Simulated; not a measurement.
# How the atoms of Li₂S vibrate

Li₂S in the hexagonal space group P6₃/mmc. Drawn are three of the zone-centre modes. The arrows give direction and relative size of each atom's displacement. Modes computed with LDA by linear response (a plane-wave cutoff of 420 eV and 6 × 6 × 4 k-points), at the computed lattice constants.

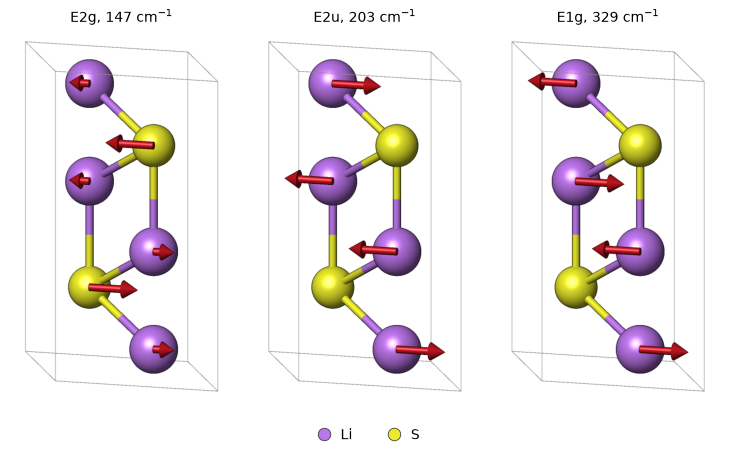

The E2g mode at 147 cm⁻¹ is twofold, so the motion can also point elsewhere; in it S has 93 % of the kinetic energy. The E2u mode at 203 cm⁻¹ is twofold, so the motion can also point elsewhere; in it the S atoms stay at rest and the Li atoms move. The E1g mode at 329 cm⁻¹ is twofold, so the motion can also point elsewhere; in it only Li atoms move. It is seen in Raman scattering.

Li₂S normally takes another structure (Fm3̄m).

Run time: 4.5 min on 4 threads of Arm Neoverse N1, shared host (DFPT phonons and Raman tensors, LDA, Li2S, 6 atoms, k-mesh 6×6×4, cutoff 420 eV).
